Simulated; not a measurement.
# From Zr3Bi4 to Zr3P4

System: Zr3Bi4 (R-3m, 7 atoms in the cell).
Method of run A: DFT PBE, scalar-relativistic, plane waves, PAW, no spin polarisation.
System of run B: Zr3P4 (R-3m, 7 atoms in the cell).

On run A: The structure was made by swapping elements on the sites of another compound; it need not be a known phase. On run B: The structure was made by swapping elements on the sites of another compound; it need not be a known phase. It belongs to a series of runs on one base structure; here: N -> P on all its sites, cell and atoms relaxed. Text and figures count atoms from 1; the logs count them from 0 in places.

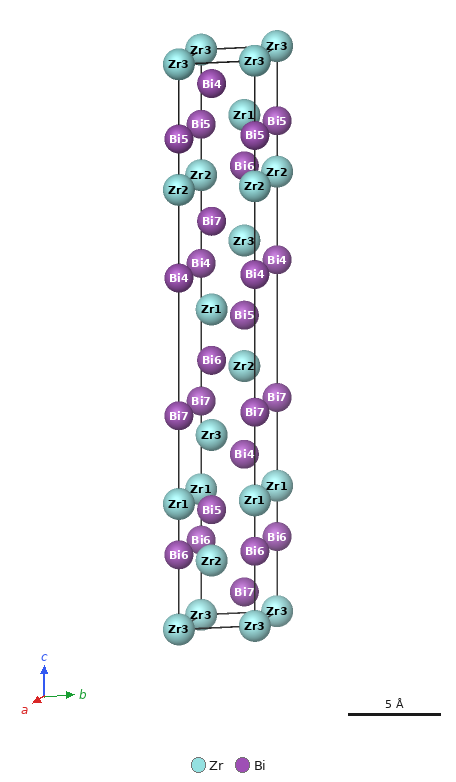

Figure 1. The input geometry (spheres-only view of the cell 3 times as large as that of the calculation, set on its symmetry axes, seen slightly off an axis; atoms are numbered from 1 in the order of the input).

## Input, run A
```yaml
crystal:
  lattice:
    - [2.1400042031, 1.2355320027, 10.5291721467]
    - [-2.1400042031, 1.2355320027, 10.5291721467]
    - [0.0, -2.4710640054, 10.5291721467]
  atoms:
    - { symbol: Zr, position: [0.2221093395, 0.2221093395, 0.2221093395] }
    - { symbol: Zr, position: [0.7778906605, 0.7778906605, 0.7778906605] }
    - { symbol: Zr, position: [0.0, 0.0, 0.0] }
    - { symbol: Bi, position: [0.6218242565, 0.6218242565, 0.6218242565] }
    - { symbol: Bi, position: [0.8678856504, 0.8678856504, 0.8678856504] }
    - { symbol: Bi, position: [0.1321143496, 0.1321143496, 0.1321143496] }
    - { symbol: Bi, position: [0.3781757435, 0.3781757435, 0.3781757435] }
basis:
  ecutwfc: 420
kpoints:
  mp_grid: { grid: [6, 6, 6] }
hamiltonian:
  xc: pbe
scf:
  occupations: { method: gaussian, width: 0.1 }
output:
  forces: true
  stress: true
  eigenvalues: true
relax:
  adjacent_minimum: "off"
  f_tol: 0.05
  max_steps: 60
  cell: { stress_tol: 0.5 }
```

Launched with:
```bash
dft run input.yaml --threads 2 --pin off --max-ram 5120MiB --backend cpu --events-out ev --progress --plain --runs-dir out
```

Hardware: 2 threads of Intel Xeon @ 2.50GHz (Skylake/Cascade Lake), 189 GiB of memory available, shared host.

## Output, shortened to warnings, some set-up lines, iterations and results (run A)
```
Basis set: ecut = 420 eV, 3233 PW (Γ), FFT grids on a1−a3, a2−a3, a3, exchange–correlation on 60×60×150 points (8 copies of the dense FFT grid, shifted against one another)
Symmetry: 12 space group operations
k-points: 32 of 216
Initial density: superposition of atomic densities (neutral atoms: chi_scale 0, normalization atom), corrected by the library's trained network
[...]
SCF iter   1: F=—  HF=-62132.483366 eV  |F-HF|=—  |Δ(HF+E_count)|=         —  Δρ=4.64e-3  dr2=1.35e-1  ethr=1.77e-3  ⟨swp⟩=6.4  Hψ=7455  notcnv=0
SCF iter   2: F=—  HF=-62132.482314 eV  |F-HF|=—  |Δ(HF+E_count)|=   1.05e-3  Δρ=2.90e-3  dr2=7.10e-2  ethr=1.40e-4  ⟨swp⟩=1.1  Hψ=2146  notcnv=0
SCF iter   3: F=—  HF=-62132.478326 eV  |F-HF|=—  |Δ(HF+E_count)|=   3.99e-3  Δρ=6.33e-4  dr2=2.76e-3  ethr=7.40e-5  ⟨swp⟩=2.0  Hψ=1980  notcnv=0
SCF iter   4: F=—  HF=-62132.477878 eV  |F-HF|=—  |Δ(HF+E_count)|=   4.48e-4  Δρ=2.23e-4  dr2=8.98e-4  ethr=2.88e-6  ⟨swp⟩=2.0  Hψ=2177  notcnv=0
SCF iter   5: F=—  HF=-62132.477765 eV  |F-HF|=—  |Δ(HF+E_count)|=   1.14e-4  Δρ=9.98e-5  dr2=4.07e-5  ethr=9.35e-7  ⟨swp⟩=2.0  Hψ=2134  notcnv=0
[... 66 lines ...]
SCF iter   4: F=—  HF=-62138.146289 eV  |F-HF|=—  |Δ(HF+E_count)|=   2.19e-4  Δρ=1.29e-5  dr2=9.98e-7  ethr=3.38e-9  ⟨swp⟩=2.0  Hψ=2727  notcnv=0
SCF iter   5: F=—  HF=-62138.146289 eV  |F-HF|=—  |Δ(HF+E_count)|=   5.01e-8  Δρ=3.55e-6  dr2=8.21e-8  ethr=1.04e-9  ⟨swp⟩=2.0  Hψ=2685  notcnv=0
SCF iter   6: F=-62138.146289 eV  HF=-62138.146289 eV  |F-HF|=6.48e-10  |Δ(HF+E_count)|=   9.58e-9  Δρ=5.99e-7  dr2=1.33e-9  ethr=7.29e-12  ⟨swp⟩=4.5  Hψ=7667  notcnv=0
SCF 8 converged in 6 iterations: F = -62138.146289 eV  dr2 = 1.33e-9
relax step   8: F+E_penalty+E_count = -62138.14628857 eV  Δ(F+E_penalty+E_count) = -8.289e-3 eV  max|allowed force component| = 4.738e-2 eV/Å  Δτ_max = 0.0000 Å  P = +0.024 …
basis re-selected at this cell: Δ(F+E_penalty+E_count) = -8.289e-3 eV, ΔP = +0.042 GPa vs the last step (what re-selecting the basis moved, of the pressure what is left beyond the Pulay correction that the steps carried, after the strain that the cell walked since its last selection, with what the …
SCF converged after 6 iterations
Free energy (F): -62138.146289 eV
Harris-Foulkes:  -62138.146289 eV  (|F-HF|=6.48e-10)
Internal energy: -62138.131041 eV  (E = F + TS)
E sigma→0 (E₀):  -62138.138665 eV
Entropy (-TS):   -0.015248 eV (-2.178 meV/atom)
Fermi energy:    12.403510 eV
--- Per-component energies (eV) ---
  E_band       = -658.295111
  E_kinetic    = 2210.685323
  E_local      = -7957.890995  (includes V_loc(G=0)·N_el)
  E_nonlocal   = 2478.228099
  E_hartree    = 2573.399503
  E_xc         = -1086.842299
  E_vxc        = -1146.647900  (∫ρ·V_xc dr)
  E_paw        = -51518.999089  (= ΣΔE_a)
  E_vpaw       = -1389.467442  (= ΣTr[D̂ρ^β])
  E_aug_tail   = -0.001685  (compensation charges beyond the density's cutoff)
  E_ewald      = -8836.709897
  E_smearing   = -0.015248  (= −TS)
  E_closure    = -0.000000  (closes the sum)
  Σ components = -62138.146289   (vs F -62138.146289, Δ=0.00e0)
--- Forces (eV/Å), atoms counted from 1 ---
  atom   1  Zr     0.00000000     0.00000000    -0.04738147
  atom   2  Zr     0.00000000    -0.00000000     0.04738147
  atom   3  Zr     0.00000000     0.00000000    -0.00000000
  atom   4  Bi     0.00000000    -0.00000000    -0.00914634
  atom   5  Bi     0.00000000     0.00000000     0.02222199
  atom   6  Bi     0.00000000    -0.00000000    -0.02222199
  atom   7  Bi     0.00000000     0.00000000     0.00914634
  max |Σ_I F_I| component: 5.20e-18 eV/Å
--- Stress (GPa, compression-positive) ---
        0.036394       0.000000       0.000000
        0.000000       0.036394       0.000000
        0.000000       0.000000      -0.001381
  P = ⅓ Tr σ = 0.0238 GPa (0.238 kbar)
--- Relaxed structure (7 steps of the walk, 7 accepted, 1 SCFs on fresh bases) ---
[...]
```

For run B the input was changed thus:
```diff
-    - [2.1400042031, 1.2355320027, 10.5291721467]
-    - [-2.1400042031, 1.2355320027, 10.5291721467]
-    - [0.0, -2.4710640054, 10.5291721467]
+    - [1.9197819104, 1.1083866028, 9.4456422982]
+    - [-1.9197819104, 1.1083866028, 9.4456422982]
+    - [0.0, -2.2167732055, 9.4456422982]
-    - { symbol: Bi, position: [0.6218242565, 0.6218242565, 0.6218242565] }
-    - { symbol: Bi, position: [0.8678856504, 0.8678856504, 0.8678856504] }
-    - { symbol: Bi, position: [0.1321143496, 0.1321143496, 0.1321143496] }
-    - { symbol: Bi, position: [0.3781757435, 0.3781757435, 0.3781757435] }
+    - { symbol: P, position: [0.6218242565, 0.6218242565, 0.6218242565] }
+    - { symbol: P, position: [0.8678856504, 0.8678856504, 0.8678856504] }
+    - { symbol: P, position: [0.1321143496, 0.1321143496, 0.1321143496] }
+    - { symbol: P, position: [0.3781757435, 0.3781757435, 0.3781757435] }
```

Predict how the results change.

The total energies belong to different systems, so their difference says nothing on which is more stable or more accurate. The largest force goes from 0.047 to 0.024 eV/Å. The volume per atom goes from 28.27 to 18.21 Å³. The SCF takes 53 iterations over all geometry steps against 60. On the same kind of shared host run B took about 0.46 times as long.

## Output, shortened to warnings, some set-up lines, iterations and results (run B)
```
Basis set: ecut = 420 eV, 2353 PW (Γ), FFT grids on a1−a3, a2−a3, a3, exchange–correlation on 54×54×144 points (8 copies of the dense FFT grid, shifted against one another)
Symmetry: 12 space group operations
k-points: 32 of 216
Initial density: superposition of atomic densities (neutral atoms: chi_scale 0, normalization atom), corrected by the library's trained network
[...]
SCF iter   1: F=—  HF=-15577.409015 eV  |F-HF|=—  |Δ(HF+E_count)|=         —  Δρ=5.88e-3  dr2=1.48e-1  ethr=1.77e-3  ⟨swp⟩=6.8  Hψ=5274  notcnv=0
SCF iter   2: F=—  HF=-15577.398559 eV  |F-HF|=—  |Δ(HF+E_count)|=   1.05e-2  Δρ=3.13e-3  dr2=5.40e-2  ethr=2.64e-4  ⟨swp⟩=1.2  Hψ=1385  notcnv=0
SCF iter   3: F=—  HF=-15577.394614 eV  |F-HF|=—  |Δ(HF+E_count)|=   3.94e-3  Δρ=7.81e-4  dr2=3.75e-3  ethr=9.64e-5  ⟨swp⟩=2.0  Hψ=1175  notcnv=0
SCF iter   4: F=—  HF=-15577.394071 eV  |F-HF|=—  |Δ(HF+E_count)|=   5.44e-4  Δρ=2.83e-4  dr2=4.34e-4  ethr=6.70e-6  ⟨swp⟩=2.2  Hψ=1337  notcnv=0
SCF iter   5: F=—  HF=-15577.394007 eV  |F-HF|=—  |Δ(HF+E_count)|=   6.34e-5  Δρ=1.06e-4  dr2=2.28e-5  ethr=7.75e-7  ⟨swp⟩=2.5  Hψ=1409  notcnv=0
[... 59 lines ...]
SCF iter   2: F=—  HF=-15581.383132 eV  |F-HF|=—  |Δ(HF+E_count)|=   1.99e-5  Δρ=8.56e-5  dr2=1.08e-6  ethr=7.05e-9  ⟨swp⟩=2.5  Hψ=1954  notcnv=0
SCF iter   3: F=—  HF=-15581.383140 eV  |F-HF|=—  |Δ(HF+E_count)|=   8.47e-6  Δρ=3.79e-6  dr2=1.44e-8  ethr=1.92e-9  ⟨swp⟩=2.1  Hψ=1830  notcnv=0
SCF iter   4: F=-15581.383140 eV  HF=-15581.383140 eV  |F-HF|=9.11e-10  |Δ(HF+E_count)|=   8.29e-9  Δρ=9.99e-7  dr2=3.12e-9  ethr=1.25e-11  ⟨swp⟩=7.2  Hψ=4760  notcnv=0
SCF 8 converged in 4 iterations: F = -15581.383140 eV  dr2 = 3.12e-9
relax step   8: F+E_penalty+E_count = -15581.38314012 eV  Δ(F+E_penalty+E_count) = -4.522e-3 eV  max|allowed force component| = 2.367e-2 eV/Å  Δτ_max = 0.0000 Å  P = +0.016 …
basis re-selected at this cell: Δ(F+E_penalty+E_count) = -4.522e-3 eV, ΔP = +0.040 GPa vs the last step (what re-selecting the basis moved, of the pressure what is left beyond the Pulay correction that the steps carried, after the strain that the cell walked since its last selection, with what the …
SCF converged after 4 iterations
Free energy (F): -15581.383140 eV
Harris-Foulkes:  -15581.383140 eV  (|F-HF|=9.11e-10)
Internal energy: -15581.365966 eV  (E = F + TS)
E sigma→0 (E₀):  -15581.374553 eV
Entropy (-TS):   -0.017174 eV (-2.453 meV/atom)
Fermi energy:    12.895454 eV
--- Per-component energies (eV) ---
  E_band       = -240.056094
  E_kinetic    = 1289.649421
  E_local      = -2252.901296  (includes V_loc(G=0)·N_el)
  E_nonlocal   = 372.396641
  E_hartree    = 722.688301
  E_xc         = -737.190629
  E_vxc        = -824.374988  (∫ρ·V_xc dr)
  E_paw        = -11138.807663  (= ΣΔE_a)
  E_vpaw       = -270.202883  (= ΣTr[D̂ρ^β])
  E_aug_tail   = 0.000085  (compensation charges beyond the density's cutoff)
  E_ewald      = -3837.200827
  E_smearing   = -0.017174  (= −TS)
  E_closure    = -0.000000  (closes the sum)
  Σ components = -15581.383140   (vs F -15581.383140, Δ=0.00e0)
--- Forces (eV/Å), atoms counted from 1 ---
  atom   1  Zr    -0.00000000    -0.00000000    -0.00967551
  atom   2  Zr     0.00000000     0.00000000     0.00967551
  atom   3  Zr    -0.00000000     0.00000000    -0.00000000
  atom   4  P      0.00000000    -0.00000000    -0.00064921
  atom   5  P      0.00000000    -0.00000000    -0.02367315
  atom   6  P     -0.00000000     0.00000000     0.02367315
  atom   7  P     -0.00000000     0.00000000     0.00064921
  max |Σ_I F_I| component: 3.90e-17 eV/Å
--- Stress (GPa, compression-positive) ---
        0.068593       0.000000       0.000000
        0.000000       0.068593      -0.000000
        0.000000      -0.000000      -0.088463
  P = ⅓ Tr σ = 0.0162 GPa (0.162 kbar)
--- Relaxed structure (7 steps of the walk, 7 accepted, 1 SCFs on fresh bases) ---
  F+E_penalty+E_count = -15581.38314012 eV   max|allowed force component| = 2.367e-2 eV/Å   (the final SCF, on the basis selected at the relaxed cell)
  cell:  # Å, volume = 127.4784 Å³
    - [1.888354247445705, 1.090241833106361, 10.319986343360837]
    - [-1.888354247445705, 1.090241833106361, 10.319986343360837]
[...]
```

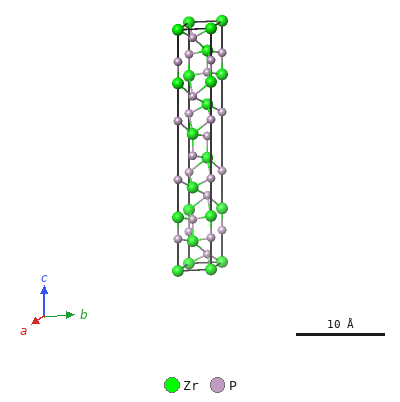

Figure 2. The input structure of run B (ball-and-stick view of the cell 3 times as large as that of the calculation, set on its symmetry axes, seen slightly off an axis).

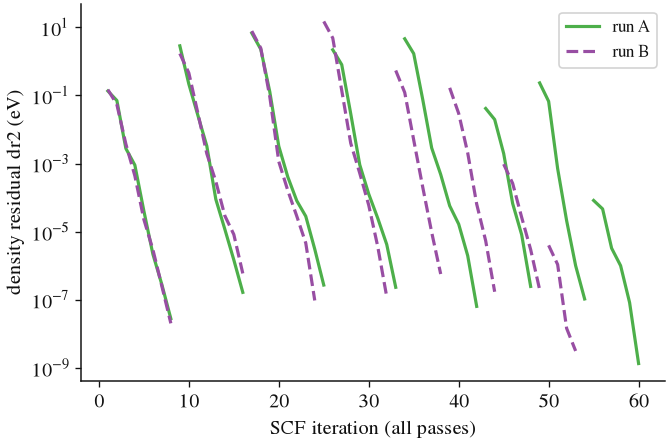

Figure 3. Convergence of the two runs: density residual dr2 against the SCF iteration. A break in a curve parts two SCF passes. Run A takes 60 iterations in all, and run B takes 53.

## The two runs side by side

```tsv
quantity	run A	run B
outcome	converged	converged
free energy per atom (eV)	−8876.8780	−2225.9119
energy per atom, smearing taken to zero (eV)	−8876.8770	−2225.9107
gap on the mesh (eV)	0.00	0.00
pressure (GPa)	0.02	0.02
volume per atom (Å³)	28.27	18.21
largest force (eV/Å)	0.047	0.024
SCF iterations	60	53
irreducible k-points	32	32
wall time (shared host)	2.6 min	72 s
```

For run A: Spin–orbit coupling is left out, which matters for Bi.
